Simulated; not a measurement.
# Relaxation around a Sr vacancy in SrCl₂

A Sr vacancy in SrCl₂, a crystal with space group Fm3̄m: charge state +1, in a supercell of 53 atoms whose total spin moment was set to 3 μB. The atoms were relaxed with PBEsol.

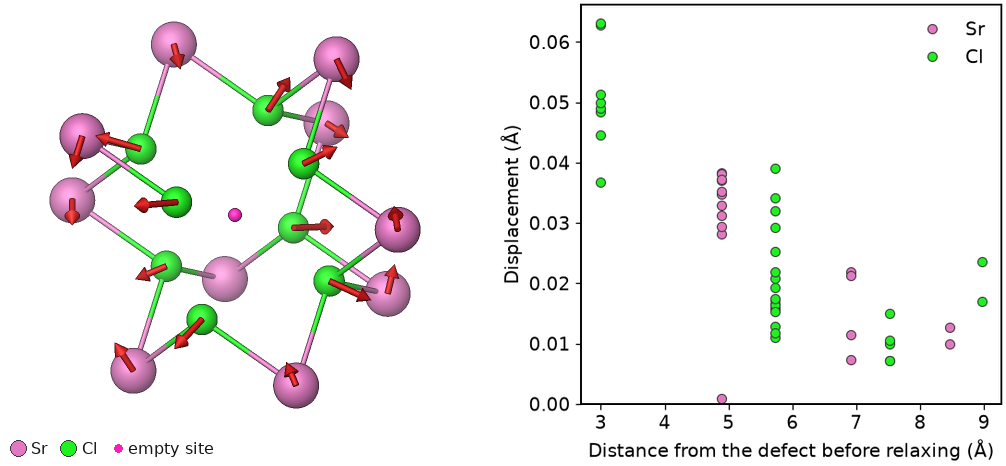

Left: the surroundings of the defect before relaxing, with arrows 24 times as long as the displacements. Right: how far each atom moves.

The nearest neighbours of the empty site are eight Cl. Their distance from it grows from 2.99 to 3.04 Å on average. The largest displacement is 0.06 Å; beyond 4.9 Å, half the shortest distance between a defect and its periodic image, no atom moves by more than 0.04 Å.

Measured cost: 4.6 min on 4 threads of Arm Neoverse V2, shared host (relaxation of atoms, PBEsol, spin-polarised, Sr17Cl36, 53 atoms, charge +1, k-mesh 1×1×1, cutoff 420 eV).
